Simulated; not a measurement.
**Run report: W8HC8O, geometry relaxation (part 1 of 3)**

- system: W8HC8O (slab, 18 atoms in the cell)
- method: DFT PBEsol, scalar-relativistic, plane waves, PAW, PAW set soft_1, no spin polarisation

The structure derives from an entry of the Crystallography Open Database. The input holds or restrains some coordinates. It belongs to a series of runs on one base structure; here: end point A relaxed.

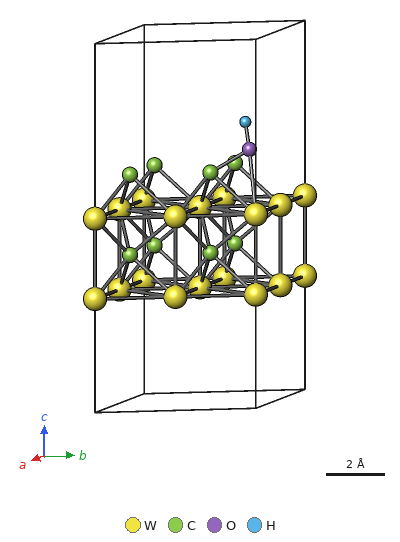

The starting structure (ball-and-stick view of the cell of the calculation, with the vacuum cut short, seen slightly off an axis). An atom can appear more than once, as a periodic image.

The input:
```yaml
crystal:
  lattice:
    - [5.73086, 0.0, 0.0]
    - [-2.86543, 4.96307, 0.0]
    - [0.0, 0.0, 15.216395]
  atoms:
    - { symbol: W, position: [0.0, 0.0, 0.0657186] }
    - { symbol: C, position: [0.3333333, 0.1666667, 0.1580838] }
    - { symbol: W, position: [0.0, 0.0, 0.2504489] }
    - { symbol: C, position: [0.3333333, 0.1666667, 0.3428141] }
    - { symbol: W, position: [0.0, 0.5, 0.0657186] }
    - { symbol: C, position: [0.3333333, 0.6666667, 0.1580838] }
    - { symbol: W, position: [0.0, 0.5, 0.2504489] }
    - { symbol: C, position: [0.3333333, 0.6666667, 0.3428141] }
    - { symbol: W, position: [0.5, 0.0, 0.0657186] }
    - { symbol: C, position: [0.8333333, 0.1666667, 0.1580838] }
    - { symbol: W, position: [0.5, 0.0, 0.2504489] }
    - { symbol: C, position: [0.8333333, 0.1666667, 0.3428141] }
    - { symbol: W, position: [0.5, 0.5, 0.0657186] }
    - { symbol: C, position: [0.8333333, 0.6666667, 0.1580838] }
    - { symbol: W, position: [0.5, 0.5, 0.2504489] }
    - { symbol: C, position: [0.8333333, 0.6666667, 0.3428141] }
    - { symbol: O, position: [0.8290239, 0.9076582, 0.3934174] }
    - { symbol: H, position: [0.7708074, 0.8644626, 0.4545357] }
basis:
  ecutwfc: 420.0
kpoints:
  mp_grid: { grid: [5, 5, 1] }
hamiltonian:
  xc: pbesol
  pseudopotentials: { kind: paw, paw: { folder: soft_1 } }
scf:
  occupations: { method: gaussian, width: 0.1 }
  lower_state_search: "off"
relax:
  f_tol: 0.03
  max_steps: 60
  adjacent_minimum: "off"
  constraints: [{ sites: [0, 4, 8, 12] }]
output:
  write_density: true
  write_potential: true
  elf: true
  volumetric_format: npy
```

Launched with:
```bash
dft run input.yaml --threads 4 --pin off --max-ram 10240MiB --backend cpu --events-out ev --progress --plain --runs-dir out
```

What the program printed:
```
Warning: [file] the record states the generating functional pbe (its physics header spells it `PBE`), which answers neither for hamiltonian.xc's functional nor for the pbesol family's — results may be inconsistent (PPs are generated against a specific XC)
Warning: [file] the record states the generating functional pbe (its physics header spells it `PBE`), which answers neither for hamiltonian.xc's functional nor for the pbesol family's — results may be inconsistent (PPs are generated against a specific XC)
Warning: [file] the record states the generating functional pbe (its physics header spells it `PBE`), which answers neither for hamiltonian.xc's functional nor for the pbesol family's — results may be inconsistent (PPs are generated against a specific XC)
Warning: [file] the record states the generating functional pbe (its physics header spells it `PBE`), which answers neither for hamiltonian.xc's functional nor for the pbesol family's — results may be inconsistent (PPs are generated against a specific XC)
Engine: dft, aarch64-unknown-linux-gnu
Pseudopotentials: kind: paw
Pseudopotential: W, paw, valence charge 14, recommended cutoff 420 eV (normal), [file]
Pseudopotential: C, paw, valence charge 4, recommended cutoff 420 eV (normal), [file]
Pseudopotential: O, paw, valence charge 6, recommended cutoff 420 eV (normal), [file]
Pseudopotential: H, paw, valence charge 1, recommended cutoff 420 eV (normal), [file]
Functional definition: PBEsol
  exchange = pbesol_x
  correlation = pbesol_c
Crystal: 18 atoms, lattice volume = 432.795 Å³
Basis set: ecut = 420 eV, 8499 PW (Γ), exchange–correlation on 80×80×216 points (8 copies of the dense FFT grid, shifted against one another)
Bands: 94, of which v1, the nominal top of the filled ones, is band 76 counted from 1 (75 counted from 0)
Symmetry: 1 space group operations
Space group: P1 (ITA 1), of the structure as read, at distance tolerance 7.6e-5 Å
k-points: 13 of 25 (time reversal used)
Non-local potential: W, projectors of the file, l = 0: 3, l = 1: 2, l = 2: 2, l = 3: 1
Non-local potential: C, projectors of the file, l = 0: 2, l = 1: 2, l = 2: 1
Non-local potential: O, projectors of the file, l = 0: 2, l = 1: 2, l = 2: 1
Non-local potential: H, projectors of the file, l = 0: 2, l = 1: 1
PAW form: soft (Blöchl's): semilocal exchange-correlation on the pseudo side does not see the compensation charge
PAW frozen core: W, regenerated for the run's functional, and the local potential with it (the file was generated under x = pbe(κ = 0.804, μ = 0.2195149727645171), c = pbe(β = 0.06672455060314922))
PAW frozen core: C, regenerated for the run's functional, and the local potential with it (the file was generated under x = pbe(κ = 0.804, μ = 0.2195149727645171), c = pbe(β = 0.06672455060314922))
PAW frozen core: O, regenerated for the run's functional, and the local potential with it (the file was generated under x = pbe(κ = 0.804, μ = 0.2195149727645171), c = pbe(β = 0.06672455060314922))
PAW one-centre angular grid: W, 590 points (default); XC on 64 Gauss nodes
PAW one-centre angular grid: C, 110 points (default); XC on 64 Gauss nodes
PAW one-centre angular grid: O, 110 points (default); XC on 64 Gauss nodes
PAW one-centre angular grid: H, 110 points (default); XC on 64 Gauss nodes
Initial density: superposition of atomic densities (neutral atoms: chi_scale 0, normalization atom)
Initial wavefunctions: pseudopotential atomic-orbital guess
Functional: x = pbesol(κ = 0.804, μ = 0.12345679012345678), c = pbesol(β = 0.046)
SCF iter   1: F=—  HF=-84603.706943 eV  |F-HF|=—  |Δ(HF+E_count)|=         —  Δρ=8.32e-2  dr2=1.02e2  ethr=3.10e-3  ⟨swp⟩=7.7  Hψ=6200  notcnv=0  defer=17
preconditioner: auto → LDOS  [metal: Δε(μ)=0.058 eV  Ē_g=8.496 eV  σ=0.100 eV  W_gap=0.31  n_scr=82 (ndim 8)  ℏωp=16.6 eV  f_vac=0.468  D(μ)=6.77/eV (n_scr^D=38)  β→1.0]
SCF iter   2: F=—  HF=-84610.479370 eV  |F-HF|=—  |Δ(HF+E_count)|=    6.77e0  Δρ=1.04e-1  dr2=1.34e2  ethr=3.10e-3  ⟨swp⟩=6.3  Hψ=3713  notcnv=0  defer=121
SCF iter   3: F=—  HF=-84591.779555 eV  |F-HF|=—  |Δ(HF+E_count)|=    1.87e1  Δρ=2.20e-2  dr2=5.00e0  ethr=3.10e-3  ⟨swp⟩=4.2  Hψ=2979  notcnv=0  defer=114
SCF iter   4: F=—  HF=-84591.176786 eV  |F-HF|=—  |Δ(HF+E_count)|=   6.03e-1  Δρ=4.88e-3  dr2=2.13e-1  ethr=3.10e-3  ⟨swp⟩=2.2  Hψ=2078  notcnv=0  defer=120
SCF iter   5: F=—  HF=-84591.151526 eV  |F-HF|=—  |Δ(HF+E_count)|=   2.53e-2  Δρ=2.33e-3  dr2=2.42e-2  ethr=1.41e-4  ⟨swp⟩=2.6  Hψ=2206  notcnv=0  defer=122
SCF iter   6: F=—  HF=-84591.150292 eV  |F-HF|=—  |Δ(HF+E_count)|=   1.23e-3  Δρ=1.44e-3  dr2=2.26e-2  ethr=1.60e-5  ⟨swp⟩=2.2  Hψ=1765  notcnv=0  defer=122
SCF iter   7: F=—  HF=-84591.149191 eV  |F-HF|=—  |Δ(HF+E_count)|=   1.10e-3  Δρ=6.92e-4  dr2=3.92e-3  ethr=1.50e-5  ⟨swp⟩=2.0  Hψ=1303  notcnv=0  defer=122
SCF iter   8: F=—  HF=-84591.149386 eV  |F-HF|=—  |Δ(HF+E_count)|=   1.96e-4  Δρ=2.63e-4  dr2=5.89e-4  ethr=2.60e-6  ⟨swp⟩=2.0  Hψ=1703  notcnv=0  defer=122
SCF iter   9: F=—  HF=-84591.149353 eV  |F-HF|=—  |Δ(HF+E_count)|=   3.31e-5  Δρ=1.19e-4  dr2=9.96e-5  ethr=3.90e-7  ⟨swp⟩=2.0  Hψ=1638  notcnv=0  defer=122
SCF iter  10: F=-84591.149344 eV  HF=-84591.149359 eV  |F-HF|=1.53e-5  |Δ(HF+E_count)|=   5.61e-6  Δρ=4.38e-5  dr2=1.82e-5  ethr=1.49e-8  ⟨swp⟩=13.5  Hψ=12467  notcnv=0
SCF 1 converged in 10 iterations: F = -84591.149344 eV  dr2 = 1.82e-5
  greatest PAW one-centre occupation: 0.999 electrons in one spin orbital (limit 2), on the W atom at site 14 (counted from 0), in its partial waves of l = 0
relax step   1: F+E_penalty+E_count = -84591.14934369 eV  Δ(F+E_penalty+E_count) = +0.000e0 eV  max|allowed force component| = 4.136e0 eV/Å  Δτ_max = 0.0000 Å  (10 SCF iters, dr2 threshold 2.25e-5 eV, accepted)
Initial density: handed on by an earlier stage of this run
Initial wavefunctions: those handed on with the density
iter 1 solved again at ethr=1.01e-3 eV; its pass at ethr=3.10e-3 eV (dr2=1.52e0 eV) is discarded
SCF iter   1: F=—  HF=-84593.919863 eV  |F-HF|=—  |Δ(HF+E_count)|=         —  Δρ=1.71e-2  dr2=1.55e0  ethr=1.01e-3  ⟨swp⟩=1.7  Hψ=4110  notcnv=0  defer=132
preconditioner: auto → LDOS  [metal: Δε(μ)=0.041 eV  Ē_g=7.825 eV  σ=0.100 eV  W_gap=0.22  n_scr=82 (ndim 8)  ℏωp=16.6 eV  f_vac=0.487  D(μ)=5.91/eV (n_scr^D=36)  β→1.0]
SCF iter   2: F=—  HF=-84593.932630 eV  |F-HF|=—  |Δ(HF+E_count)|=   1.28e-2  Δρ=1.48e-2  dr2=2.50e0  ethr=1.01e-3  ⟨swp⟩=3.3  Hψ=2370  notcnv=0  defer=132
SCF iter   3: F=—  HF=-84593.554495 eV  |F-HF|=—  |Δ(HF+E_count)|=   3.78e-1  Δρ=1.82e-3  dr2=2.03e-2  ethr=1.01e-3  ⟨swp⟩=2.1  Hψ=2011  notcnv=0  defer=131
SCF iter   4: F=—  HF=-84593.555974 eV  |F-HF|=—  |Δ(HF+E_count)|=   1.48e-3  Δρ=6.08e-4  dr2=3.17e-3  ethr=1.35e-5  ⟨swp⟩=3.1  Hψ=2057  notcnv=0  defer=131
SCF iter   5: F=—  HF=-84593.555771 eV  |F-HF|=—  |Δ(HF+E_count)|=   2.03e-4  Δρ=2.36e-4  dr2=4.56e-4  ethr=2.10e-6  ⟨swp⟩=3.1  Hψ=2192  notcnv=0  defer=131
SCF iter   6: F=-84593.555762 eV  HF=-84593.555773 eV  |F-HF|=1.11e-5  |Δ(HF+E_count)|=   2.11e-6  Δρ=7.23e-5  dr2=3.11e-5  ethr=6.62e-8  ⟨swp⟩=12.0  Hψ=11998  notcnv=0
SCF 2 converged in 6 iterations: F = -84593.555762 eV  dr2 = 3.11e-5
[...]
relax step   2: F+E_penalty+E_count = -84593.55576209 eV  Δ(F+E_penalty+E_count) = -2.406e0 eV  max|allowed force component| = 1.623e0 eV/Å  Δτ_max = 0.1948 Å  (6 SCF iters, dr2 threshold 1.00e-4 eV, accepted)
preconditioner: auto → LDOS  [insulator: Δε(μ)=0.200 eV  Ē_g=7.873 eV  σ=0.100 eV  W_gap=0.69  n_scr=82 (ndim 8)  ℏωp=16.6 eV  f_vac=0.490  D(μ)=5.13/eV (n_scr^D=24)  ε∞_Penn≈5.5  β→1.0]
  greatest PAW one-centre occupation: 0.999 electrons in one spin orbital (limit 2), on the W atom at site 2 (counted from 0), in its partial waves of l = 0
relax step   3: F+E_penalty+E_count = -84594.18514883 eV  Δ(F+E_penalty+E_count) = -6.294e-1 eV  max|allowed force component| = 1.525e0 eV/Å  Δτ_max = 0.1947 Å  (7 SCF iters, dr2 threshold 1.00e-4 eV, accepted)
preconditioner: auto → LDOS  [insulator: Δε(μ)=0.194 eV  Ē_g=7.832 eV  σ=0.100 eV  W_gap=0.54  n_scr=82 (ndim 8)  ℏωp=16.6 eV  f_vac=0.489  D(μ)=5.01/eV (n_scr^D=24)  ε∞_Penn≈5.5  β→1.0]
relax step   4: F+E_penalty+E_count = -84594.44051495 eV  Δ(F+E_penalty+E_count) = -2.554e-1 eV  max|allowed force component| = 1.103e0 eV/Å  Δτ_max = 0.1973 Å  (6 SCF iters, dr2 threshold 1.00e-4 eV, accepted)
preconditioner: auto → LDOS  [metal: Δε(μ)=0.066 eV  Ē_g=7.818 eV  σ=0.100 eV  W_gap=0.36  n_scr=82 (ndim 8)  ℏωp=16.6 eV  f_vac=0.489  D(μ)=4.75/eV (n_scr^D=24)  β→1.0]
relax step   5: F+E_penalty+E_count = -84594.56217954 eV  Δ(F+E_penalty+E_count) = -1.217e-1 eV  max|allowed force component| = 7.146e-1 eV/Å  Δτ_max = 0.1975 Å  (6 SCF iters, dr2 threshold 1.00e-4 eV, accepted)
preconditioner: auto → LDOS  [insulator: Δε(μ)=0.196 eV  Ē_g=7.820 eV  σ=0.100 eV  W_gap=0.57  n_scr=82 (ndim 8)  ℏωp=16.6 eV  f_vac=0.489  D(μ)=5.26/eV (n_scr^D=24)  ε∞_Penn≈5.5  β→1.0]
relax step   6: F+E_penalty+E_count = -84594.65885232 eV  Δ(F+E_penalty+E_count) = -9.667e-2 eV  max|allowed force component| = 8.553e-1 eV/Å  Δτ_max = 0.1464 Å  (5 SCF iters, dr2 threshold 1.00e-4 eV, accepted)
preconditioner: auto → LDOS  [insulator: Δε(μ)=0.123 eV  Ē_g=7.806 eV  σ=0.100 eV  W_gap=0.61  n_scr=82 (ndim 8)  ℏωp=16.6 eV  f_vac=0.489  D(μ)=4.47/eV (n_scr^D=24)  ε∞_Penn≈5.5  β→1.0]
relax step   7: F+E_penalty+E_count = -84594.93105324 eV  Δ(F+E_penalty+E_count) = -2.722e-1 eV  max|allowed force component| = 1.734e0 eV/Å  Δτ_max = 0.2000 Å  (6 SCF iters, dr2 threshold 1.00e-4 eV, accepted)
preconditioner: auto → LDOS  [metal: Δε(μ)=0.096 eV  Ē_g=7.804 eV  σ=0.100 eV  W_gap=0.50  n_scr=82 (ndim 8)  ℏωp=16.6 eV  f_vac=0.488  D(μ)=4.75/eV (n_scr^D=24)  β→1.0]
relax step   8: F+E_penalty+E_count = -84595.48263109 eV  Δ(F+E_penalty+E_count) = -5.516e-1 eV  max|allowed force component| = 2.089e0 eV/Å  Δτ_max = 0.1947 Å  (6 SCF iters, dr2 threshold 1.00e-4 eV, accepted)
preconditioner: auto → LDOS  [insulator: Δε(μ)=0.198 eV  Ē_g=7.833 eV  σ=0.100 eV  W_gap=0.66  n_scr=82 (ndim 8)  ℏωp=16.6 eV  f_vac=0.489  D(μ)=5.33/eV (n_scr^D=24)  ε∞_Penn≈5.5  β→1.0]
relax step   9: F+E_penalty+E_count = -84595.99677158 eV  Δ(F+E_penalty+E_count) = -5.141e-1 eV  max|allowed force component| = 1.429e0 eV/Å  Δτ_max = 0.1970 Å  (6 SCF iters, dr2 threshold 1.00e-4 eV, accepted)
preconditioner: auto → LDOS  [insulator: Δε(μ)=0.215 eV  Ē_g=7.824 eV  σ=0.100 eV  W_gap=0.64  n_scr=82 (ndim 8)  ℏωp=16.6 eV  f_vac=0.488  D(μ)=5.11/eV (n_scr^D=24)  ε∞_Penn≈5.5  β→1.0]
relax step  10: F+E_penalty+E_count = -84596.26883365 eV  Δ(F+E_penalty+E_count) = -2.721e-1 eV  max|allowed force component| = 1.192e0 eV/Å  Δτ_max = 0.1937 Å  (6 SCF iters, dr2 threshold 1.00e-4 eV, accepted)
preconditioner: auto → LDOS  [insulator: Δε(μ)=0.224 eV  Ē_g=7.839 eV  σ=0.100 eV  W_gap=0.63  n_scr=82 (ndim 8)  ℏωp=16.6 eV  f_vac=0.488  D(μ)=4.95/eV (n_scr^D=24)  ε∞_Penn≈5.5  β→1.0]
relax step  11: F+E_penalty+E_count = -84596.47505872 eV  Δ(F+E_penalty+E_count) = -2.062e-1 eV  max|allowed force component| = 7.588e-1 eV/Å  Δτ_max = 0.2000 Å  (6 SCF iters, dr2 threshold 1.00e-4 eV, accepted)
preconditioner: auto → LDOS  [insulator: Δε(μ)=0.225 eV  Ē_g=7.850 eV  σ=0.100 eV  W_gap=0.64  n_scr=82 (ndim 8)  ℏωp=16.6 eV  f_vac=0.488  D(μ)=5.07/eV (n_scr^D=24)  ε∞_Penn≈5.5  β→1.0]
relax step  12: F+E_penalty+E_count = -84596.59552285 eV  Δ(F+E_penalty+E_count) = -1.205e-1 eV  max|allowed force component| = 3.654e-1 eV/Å  Δτ_max = 0.2000 Å  (6 SCF iters, dr2 threshold 1.00e-4 eV, accepted)
preconditioner: auto → LDOS  [insulator: Δε(μ)=0.224 eV  Ē_g=7.856 eV  σ=0.100 eV  W_gap=0.64  n_scr=82 (ndim 8)  ℏωp=16.6 eV  f_vac=0.487  D(μ)=5.12/eV (n_scr^D=24)  ε∞_Penn≈5.5  β→1.0]
  greatest PAW one-centre occupation: 0.999 electrons in one spin orbital (limit 2), on the W atom at site 6 (counted from 0), in its partial waves of l = 0
relax step  13: F+E_penalty+E_count = -84596.63143102 eV  Δ(F+E_penalty+E_count) = -3.591e-2 eV  max|allowed force component| = 1.604e-1 eV/Å  Δτ_max = 0.1882 Å  (6 SCF iters, dr2 threshold 3.10e-5 eV, accepted)
preconditioner: auto → LDOS  [insulator: Δε(μ)=0.225 eV  Ē_g=7.842 eV  σ=0.100 eV  W_gap=0.65  n_scr=82 (ndim 8)  ℏωp=16.6 eV  f_vac=0.486  D(μ)=5.21/eV (n_scr^D=24)  ε∞_Penn≈5.5  β→1.0]
  Residual-converged pass: ⟨swp⟩=1.0  Hψ=1274  notcnv=0  max |occ|·‖R‖ = 7.1e-9 eV (tolerance 1.0e-8 eV)  dr2=7.30e-7  dr2_onsite=9.93e-9  max |Δocc| = 1.3e-10
relax step  14: F+E_penalty+E_count = -84596.63505792 eV  Δ(F+E_penalty+E_count) = -3.627e-3 eV  max|allowed force component| = 2.726e-1 eV/Å  Δτ_max = 0.0468 Å  (6 SCF iters, dr2 threshold 4.95e-6 eV, accepted)
preconditioner: auto → LDOS  [insulator: Δε(μ)=0.225 eV  Ē_g=7.853 eV  σ=0.100 eV  W_gap=0.65  n_scr=82 (ndim 8)  ℏωp=16.6 eV  f_vac=0.486  D(μ)=5.26/eV (n_scr^D=24)  ε∞_Penn≈5.5  β→1.0]
relax step  15: F+E_penalty+E_count = -84596.63279905 eV  Δ(F+E_penalty+E_count) = +2.259e-3 eV  max|allowed force component| = 3.920e-1 eV/Å  Δτ_max = 0.2000 Å  (6 SCF iters, dr2 threshold 1.43e-5 eV, rejected (line search))
preconditioner: auto → LDOS  [insulator: Δε(μ)=0.224 eV  Ē_g=7.847 eV  σ=0.100 eV  W_gap=0.64  n_scr=82 (ndim 8)  ℏωp=16.6 eV  f_vac=0.486  D(μ)=5.19/eV (n_scr^D=24)  ε∞_Penn≈5.5  β→1.0]
relax step  16: F+E_penalty+E_count = -84596.63840853 eV  Δ(F+E_penalty+E_count) = -3.351e-3 eV  max|allowed force component| = 6.507e-2 eV/Å  Δτ_max = 0.1000 Å  (8 SCF iters, accepted)
preconditioner: auto → LDOS  [insulator: Δε(μ)=0.224 eV  Ē_g=7.852 eV  σ=0.100 eV  W_gap=0.65  n_scr=82 (ndim 8)  ℏωp=16.6 eV  f_vac=0.486  D(μ)=5.22/eV (n_scr^D=24)  ε∞_Penn≈5.5  β→1.0]
relax step  17: F+E_penalty+E_count = -84596.63880062 eV  Δ(F+E_penalty+E_count) = -3.921e-4 eV  max|allowed force component| = 1.005e-1 eV/Å  Δτ_max = 0.0952 Å  (8 SCF iters, accepted)
preconditioner: auto → LDOS  [insulator: Δε(μ)=0.225 eV  Ē_g=7.851 eV  σ=0.100 eV  W_gap=0.65  n_scr=82 (ndim 8)  ℏωp=16.6 eV  f_vac=0.486  D(μ)=5.21/eV (n_scr^D=24)  ε∞_Penn≈5.5  β→1.0]
relax step  18: F+E_penalty+E_count = -84596.64036370 eV  Δ(F+E_penalty+E_count) = -1.563e-3 eV  max|allowed force component| = 1.323e-2 eV/Å  Δτ_max = 0.0580 Å  (7 SCF iters, accepted)
preconditioner: auto → LDOS  [insulator: Δε(μ)=0.225 eV  Ē_g=7.850 eV  σ=0.100 eV  W_gap=0.65  n_scr=82 (ndim 8)  ℏωp=16.6 eV  f_vac=0.486  D(μ)=5.23/eV (n_scr^D=24)  ε∞_Penn≈5.5  β→1.0]
relax step  19: F+E_penalty+E_count = -84596.64047795 eV  Δ(F+E_penalty+E_count) = -1.142e-4 eV  max|allowed force component| = 4.768e-2 eV/Å  Δτ_max = 0.0447 Å  (6 SCF iters, accepted)
preconditioner: auto → LDOS  [insulator: Δε(μ)=0.225 eV  Ē_g=7.852 eV  σ=0.100 eV  W_gap=0.65  n_scr=82 (ndim 8)  ℏωp=16.6 eV  f_vac=0.486  D(μ)=5.22/eV (n_scr^D=24)  ε∞_Penn≈5.5  β→1.0]
relax step  20: F+E_penalty+E_count = -84596.64054389 eV  Δ(F+E_penalty+E_count) = -6.595e-5 eV  max|allowed force component| = 1.727e-2 eV/Å  Δτ_max = 0.0151 Å  (6 SCF iters, accepted)
```

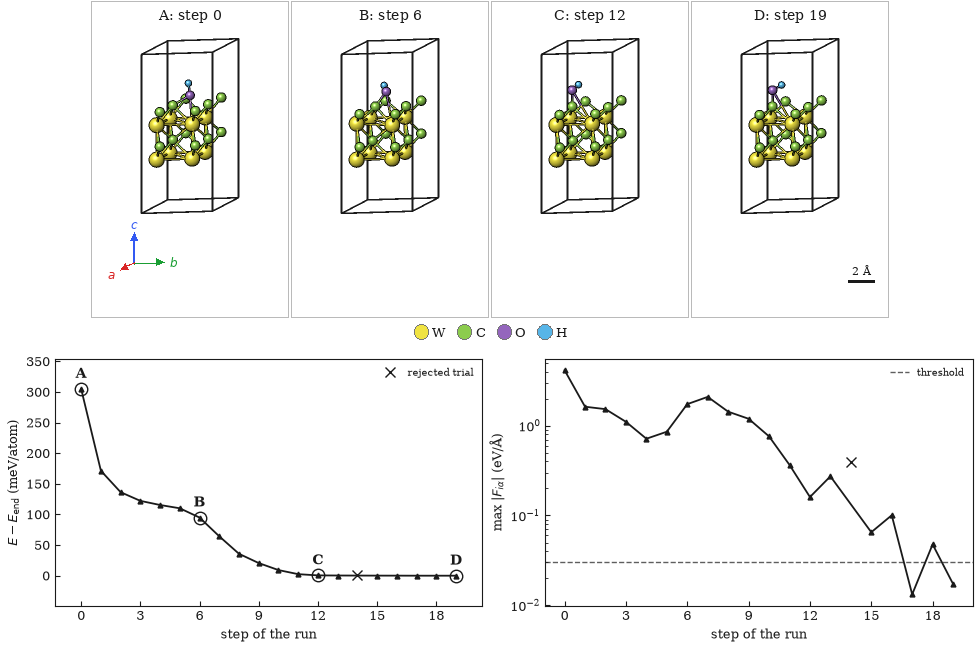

Frames of the restrained relaxation (ball-and-stick view of the cell of the calculation, with the vacuum cut short (origin shifted), seen slightly off an axis) above the curves, on which the letters mark them (the first geometry is step 0 here and step 1 in the log).

Cost: the PBEsol relaxation behind this (18 atoms in its input) took 5.6 min on 4 threads of Arm Neoverse V1, with a peak memory of 1.4 GiB. The host was shared with other jobs. The program was a development build.
